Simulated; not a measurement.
# CH₃O (doublet): correlated methods under varied settings at a displaced geometry (v2)

What do other methods, bases and active spaces give for CH₃O (doublet) at this geometry, and how long do they take?

Program: an electronic-structure code, Gaussian basis. Level of theory: the settings change from run to run. These are calculated values, not measurements.

### Step 1. The geometry

The geometry is a PBE0/def2-TZVP stationary point (not a proven minimum) with its atoms shifted at random (size 0.100 Å).

5 atoms, charge 0, spin multiplicity 2.

Atoms are counted from 1 here; the program's logs count them from 0.

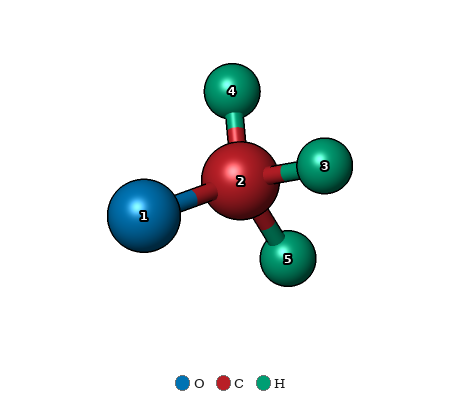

The structure; oxygen blue, carbon red, hydrogen teal; atoms are numbered from 1 in the order of the file.

### Step 2. NEVPT2(5,6)/6-31G*

Input file in.yaml:

```yaml
crystal:
  periodic: [false, false, false]
  atoms:
    - {symbol: O, position_ang: [0.070357, 0.004419, 0.692400]}
    - {symbol: C, position_ang: [-0.094517, 0.021126, -0.651843]}
    - {symbol: H, position_ang: [0.850746, -0.590158, -1.020701]}
    - {symbol: H, position_ang: [0.065212, 0.932839, -1.097230]}
    - {symbol: H, position_ang: [-0.906490, -0.664561, -1.105370]}
basis:
  gaussian: {orbitals: "6-31G*"}
magnetization: {spin_polarized: false, initial_magnetization: 1}
correlation: {method: sc_nevpt2, electrons: outside_noble_gas, active_space: {window: {electrons: 5, orbitals: 6}}}
accuracy: high
```

Launch:

```sh
$ dft run in.yaml --threads 1 --pin off --events-out ev --progress --plain --max-ram 2393MiB
```

Log (excerpt; [...] marks lines left out):

```text
Functional definition: HF
  name "HF"
  cite "Fock, Z. Phys. 61, 126 (1930) doi:10.1007/BF01340294"
  parent pbe
[...]
754 factors; integrals over basis functions are off by at most 3.3e-9 eV
[...]
mean field -3112.93948871 eV, -114.3984161839 hartree, gradient 3.2e-8 eV, S^2 0.750000; 5 other end points of the search recorded, 0 dependent functions left out
reference -3112.93948871 eV, -114.3984161839 hartree; 9, 8 occupied and 27, 28 virtual orbitals, 754 factors
state -3114.59303798 eV, -114.4591829987 hartree
state -3114.59303798 eV, -114.4591829987 hartree; corrected -3120.20963299 eV, -114.6655890583 hartree
state -3114.45517169 eV, -114.4541165060 hartree
state -3114.45517169 eV, -114.4541165060 hartree; corrected -3120.46066378 eV, -114.6748142698 hartree
state -3114.45517169 eV, -114.4541165060 hartree; corrected -3120.46066378 eV, -114.6748142698 hartree
state -3114.22344121 eV, -114.4456005680 hartree
state -3114.22344121 eV, -114.4456005680 hartree; corrected -3120.52376132 eV, -114.6771330614 hartree
state -3114.22344121 eV, -114.4456005680 hartree; corrected -3120.52376132 eV, -114.6771330614 hartree
the orbitals are reached from a further start. From the first start the search ends at -3114.45517108 eV, -114.4541164836 hartree
WARN: the results are in doubt because another end's mean lies 0.370 eV lower, and its corrected mean 0.314 eV higher
Total energy: -3120.52376132 eV, -114.6771330614 hartree
In doubt: another end's mean lies 0.370 eV lower, and its corrected mean 0.314 eV higher
```

Wall time 2.6 s (1 thread of Arm Neoverse V2, shared host).

From the report: 300 determinants; active occupations 1.98, 1.97, 1.00, 0.03, 0.02, 0.00. The program marks this result as in doubt; its last lines say why.

### Step 3. CISD/cc-pVDZ

Edit in.yaml of step 2 so:

```diff
@@ -9,5 +9,5 @@
 basis:
-  gaussian: {orbitals: "6-31G*"}
+  gaussian: {orbitals: cc-pVDZ}
 magnetization: {spin_polarized: false, initial_magnetization: 1}
-correlation: {method: sc_nevpt2, electrons: outside_noble_gas, active_space: {window: {electrons: 5, orbitals: 6}}}
-accuracy: high
+correlation: {active_space: {ras: {orbitals: [6, 1, 34], electrons: 13, max_holes: 2, max_particles: 2}, fixed_orbitals: true}}
+scf: {lower_state_search: light}
```

The command is unchanged.

Log:

```text
Functional definition: HF
  name "HF"
  cite "Fock, Z. Phys. 61, 126 (1930) doi:10.1007/BF01340294"
  parent pbe
  exchange = exact_x
  correlation = 0
386 factors; integrals over basis functions are off by at most 1.0e-3 eV
mean field evaluation 1: about -3109.9528 eV, gradient 2.5e1 eV
mean field evaluation 2: about -3110.0158 eV, gradient 2.5e1 eV
mean field evaluation 4: about -3112.9195 eV, gradient 5.0e0 eV
mean field evaluation 8: about -3113.2218 eV, gradient 4.2e-1 eV
mean field evaluation 16: about -3113.2265 eV, gradient 1.4e-6 eV
mean field evaluation 32: about -3112.9902 eV, gradient 1.0e0 eV
mean field -3113.22649421 eV, -114.4089634416 hartree, gradient 3.1e-6 eV, S^2 0.750000; 5 other end points of the search recorded, 0 dependent functions left out
reference -3113.22649421 eV, -114.4089634416 hartree; 9, 8 occupied and 34, 35 virtual orbitals, 386 factors
state -3121.46610922 eV, -114.7117637083 hartree
Total energy: -3121.46610922 eV, -114.7117637083 hartree
```

Run time: 3.1 s. Hardware: 1 thread of Arm Neoverse V2, shared host.

From the report: 108,671 determinants.

### Step 4. NEVPT2(11,7)/cc-pVDZ

Edit in.yaml of step 3 so:

```diff
@@ -11,3 +11,2 @@
 magnetization: {spin_polarized: false, initial_magnetization: 1}
-correlation: {active_space: {ras: {orbitals: [6, 1, 34], electrons: 13, max_holes: 2, max_particles: 2}, fixed_orbitals: true}}
-scf: {lower_state_search: light}
+correlation: {method: sc_nevpt2, electrons: outside_noble_gas, active_space: {window: {electrons: 11, orbitals: 7}}}
```

Launched as before.

Log (excerpt; [...] marks lines left out):

```text
Functional definition: HF
  name "HF"
  cite "Fock, Z. Phys. 61, 126 (1930) doi:10.1007/BF01340294"
  parent pbe
[...]
386 factors; integrals over basis functions are off by at most 1.0e-3 eV
[...]
mean field -3113.22649421 eV, -114.4089634416 hartree, gradient 3.1e-6 eV, S^2 0.750000; 5 other end points of the search recorded, 0 dependent functions left out
reference -3113.22649421 eV, -114.4089634416 hartree; 9, 8 occupied and 34, 35 virtual orbitals, 386 factors
state -3113.95286246 eV, -114.4356569823 hartree
state -3113.95286246 eV, -114.4356569823 hartree; corrected -3120.85354860 eV, -114.6892525206 hartree
state -3113.76860244 eV, -114.4288855514 hartree
state -3113.76860244 eV, -114.4288855514 hartree; corrected -3120.76096659 eV, -114.6858501945 hartree
state -3113.95286246 eV, -114.4356569823 hartree; corrected -3120.85354860 eV, -114.6892525206 hartree
Total energy: -3120.85354860 eV, -114.6892525206 hartree
```

Run time: 1.2 s. Hardware: 1 thread of Arm Neoverse V2, shared host.

From the report: 147 determinants; active occupations 2.00, 2.00, 2.00, 2.00, 1.98, 1.00, 0.02.

### Step 5. BCCD(T)/cc-pVDZ

Edit in.yaml of step 4 so:

```diff
@@ -11,2 +11,4 @@
 magnetization: {spin_polarized: false, initial_magnetization: 1}
-correlation: {method: sc_nevpt2, electrons: outside_noble_gas, active_space: {window: {electrons: 11, orbitals: 7}}}
+hamiltonian: {xc: {name: B3LYP}}
+correlation: {method: bccd_t, electrons: outside_noble_gas}
+output: {forces: true}
```

The command is unchanged.

Log (excerpt; [...] marks lines left out):

```text
Functional definition: B3LYP
  name "B3LYP"
  cite "Stephens, Devlin, Chabalowski & Frisch, J. Phys. Chem. 98, 11623 (1994) doi:10.1021/j100096a001"
  cite "Becke, Phys. Rev. A 38, 3098 (1988) doi:10.1103/PhysRevA.38.3098"
  cite "Lee, Yang & Parr, Phys. Rev. B 37, 785 (1988) doi:10.1103/PhysRevB.37.785"
  cite "Vosko, Wilk & Nusair, Can. J. Phys. 58, 1200 (1980) doi:10.1139/p80-159"
[...]
386 factors; integrals over basis functions are off by at most 1.0e-3 eV
[...]
mean field -3130.49210525 eV, -115.0434629444 hartree, gradient 3.6e-6 eV, S^2 0.750000; 2 other end points of the search recorded, 0 dependent functions left out
[...]
2 core orbitals not correlated: weight in the atoms' cores, before any rotation towards them, 1.000 or more for the frozen orbitals, at most 0.000 for the correlated occupied ones
reference -3112.77847466 eV, -114.3924990268 hartree; 7, 6 occupied and 34, 35 virtual orbitals, 386 factors
second order -8.47865592 eV of doubles, -0.37726456 eV of singles
cycle   1  -9.03484266 eV  change   -1.8e-1 eV  update   6.8e-2
[...]
cycle  21  -9.31110276 eV  change   -9.0e-9 eV  update   1.5e-7
perturbative correction -0.21497531 eV, -0.0079001969 hartree
[...]
Total energy: -3122.30455273 eV, -114.7425759388 hartree
Atom 0 at     0.070357     0.004419     0.692400 Å, force    -0.350546    -0.004547     0.393691 eV/Å
Atom 1 at    -0.094517     0.021126    -0.651843 Å, force     0.960280    -4.897221     0.024179 eV/Å
Atom 2 at     0.850746    -0.590158    -1.020701 Å, force    -0.884952     0.660082     0.468639 eV/Å
Atom 3 at     0.065212     0.932839    -1.097230 Å, force    -0.113645     3.084788    -1.541891 eV/Å
Atom 4 at    -0.906490    -0.664561    -1.105370 Å, force     0.388863     1.156898     0.655382 eV/Å
Dipole moment:     0.005798    -0.011531    -0.396723 e Å
```

It took 7 s on 1 thread of Arm Neoverse V2, shared host.

From the report: correlation -9.5261 eV; largest double amplitude 0.03. The orbitals are Kohn-Sham ones, so correlation energy and T1 don't compare with those on Hartree-Fock orbitals.

### Step 6. BCCD on ROHF/cc-pVDZ

Edit in.yaml of step 5 so:

```diff
@@ -11,4 +11,3 @@
 magnetization: {spin_polarized: false, initial_magnetization: 1}
-hamiltonian: {xc: {name: B3LYP}}
-correlation: {method: bccd_t, electrons: outside_noble_gas}
+correlation: {method: bccd, electrons: outside_noble_gas}
 output: {forces: true}
```

The command is unchanged.

Log (excerpt; [...] marks lines left out):

```text
Functional definition: HF
  name "HF"
  cite "Fock, Z. Phys. 61, 126 (1930) doi:10.1007/BF01340294"
  parent pbe
[...]
386 factors; integrals over basis functions are off by at most 1.0e-3 eV
[...]
mean field -3113.22649421 eV, -114.4089634416 hartree, gradient 3.1e-6 eV, S^2 0.750000; 7 other end points of the search recorded, 0 dependent functions left out
[...]
determinant -3113.22649421 eV, -114.4089634416 hartree, with singles and doubles -3122.13333546 eV, -114.7362838201 hartree
determinant -3112.92191035 eV, -114.3977701911 hartree, with singles and doubles -3121.73761471 eV, -114.7217413508 hartree
determinant -3113.22649421 eV, -114.4089634416 hartree, with singles and doubles -3122.13425145 eV, -114.7363174822 hartree
determinant -3112.92191035 eV, -114.3977701911 hartree, with singles and doubles -3121.73773965 eV, -114.7217459425 hartree
2 core orbitals not correlated: weight in the atoms' cores, before any rotation towards them, 1.000 or more for the frozen orbitals, at most 0.000 for the correlated occupied ones
reference -3113.22649421 eV, -114.4089634416 hartree; 7, 6 occupied and 34, 35 virtual orbitals, 386 factors
second order -7.95484609 eV of doubles, -0.09151418 eV of singles
cycle   1  -8.89157587 eV  change    1.6e-2 eV  update   6.8e-3
[...]
cycle  20  -8.89096477 eV  change   -1.9e-9 eV  update   7.4e-8
[...]
Total energy: -3122.11745899 eV, -114.7357003705 hartree
Atom 0 at     0.070357     0.004419     0.692400 Å, force    -0.375055     0.004478     0.366403 eV/Å
Atom 1 at    -0.094517     0.021126    -0.651843 Å, force     1.056742    -4.989170    -0.103198 eV/Å
Atom 2 at     0.850746    -0.590158    -1.020701 Å, force    -0.962864     0.718889     0.510330 eV/Å
Atom 3 at     0.065212     0.932839    -1.097230 Å, force    -0.144061     3.041433    -1.490781 eV/Å
Atom 4 at    -0.906490    -0.664561    -1.105370 Å, force     0.425238     1.224370     0.717245 eV/Å
Dipole moment:     0.003484    -0.011278    -0.398070 e Å
```

Wall time 5.5 s (1 thread of Arm Neoverse V2, shared host).

From the report: correlation -8.8910 eV; largest double amplitude 0.03.

### Step 7. CCSDT/6-31G*

Edit in.yaml of step 6 so:

```diff
@@ -9,5 +9,6 @@
 basis:
-  gaussian: {orbitals: cc-pVDZ}
-magnetization: {spin_polarized: false, initial_magnetization: 1}
-correlation: {method: bccd, electrons: outside_noble_gas}
-output: {forces: true}
+  gaussian: {orbitals: "6-31G*"}
+magnetization: {spin_polarized: true, initial_magnetization: 1}
+hamiltonian: {xc: {name: r2SCAN}}
+correlation: {method: ccsdt, electrons: outside_noble_gas}
+scf: {omitted_lower_state_checks: [cluster_reference]}
```

Same command.

Log (excerpt; [...] marks lines left out):

```text
Functional definition: r2SCAN
  name "r2SCAN"
  cite "Furness, Kaplan, Ning, Perdew & Sun, J. Phys. Chem. Lett. 11, 8208 (2020) doi:10.1021/acs.jpclett.0c02405"
  cite "Furness, Kaplan, Ning, Perdew & Sun, J. Phys. Chem. Lett. 11, 9248 (2020) doi:10.1021/acs.jpclett.0c03077"
  parent r2scan
[...]
652 factors; integrals over basis functions are off by at most 2.0e-7 eV
[...]
mean field -3128.52527838 eV, -114.9711833899 hartree, gradient 9.4e-6 eV, S^2 0.755653; 3 other end points of the search recorded, 0 dependent functions left out
2 core orbitals not correlated: weight in the atoms' cores, before any rotation towards them, 1.000 or more for the frozen orbitals, at most 0.000 for the correlated occupied ones
reference -3112.61851772 eV, -114.3866207175 hartree; 7, 6 occupied and 27, 28 virtual orbitals, 652 factors
second order -7.86041612 eV of doubles, -0.28116518 eV of singles
cycle   1  -8.22788000 eV  change   -8.8e-2 eV  update   7.7e-2
[...]
cycle  21  -8.75775328 eV  change   -4.5e-7 eV  update   1.1e-6
Total energy: -3121.37627100 eV, -114.7084622143 hartree
Checks for a lower state left out: cluster_reference
```

Run time: 20 s. Hardware: 1 thread of Arm Neoverse V2, shared host; peak memory 0.3 GiB.

From the report: ⟨S²⟩ of the determinant 0.756 (pure doublet: 0.75); correlation -8.7578 eV; T1 0.013; largest double amplitude 0.03. The orbitals are Kohn-Sham ones, so correlation energy and T1 don't compare with those on Hartree-Fock orbitals.

### Step 8. The runs in one table

Where basis and cores are those of an earlier UCCSDT(Q)/cc-pVDZ run (-3122.3649 eV), and the state is the same kind, the miss against it is given. † marks a result that the program doubts.

```csv
level,correlated,functions,energy (eV),from UCCSDT(Q) (meV),time
"NEVPT2(5,6)/6-31G* †",outside noble gas,36,-3120.5238,,2.6 s
CISD/cc-pVDZ,outside noble gas,43,-3121.4661,898.8,3.1 s
"NEVPT2(11,7)/cc-pVDZ",outside noble gas,43,-3120.8535,1511.3,1.2 s
BCCD(T)/cc-pVDZ (on B3LYP orbitals),outside noble gas,43,-3122.3046,60.3,7 s
BCCD on ROHF/cc-pVDZ,outside noble gas,43,-3122.1175,247.4,5.5 s
CCSDT/6-31G* (on r2SCAN orbitals),outside noble gas,36,-3121.3763,,20 s
```

### Step 9. Summary of results

```
            quantity                                            value
                runs                                                6
            quickest                      NEVPT2(11,7)/cc-pVDZ, 1.2 s
             slowest          CCSDT/6-31G* (on r2SCAN orbitals), 20 s
nearest to UCCSDT(Q)  BCCD(T)/cc-pVDZ (on B3LYP orbitals) (+60.3 meV)
```

What this shows: Total energies in different bases or with other cores can't be set against each other. CCSDT/6-31G* (on r2SCAN orbitals) took 16 times as long as NEVPT2(11,7)/cc-pVDZ. Among the comparable runs the misses span +60 to +1511 meV.
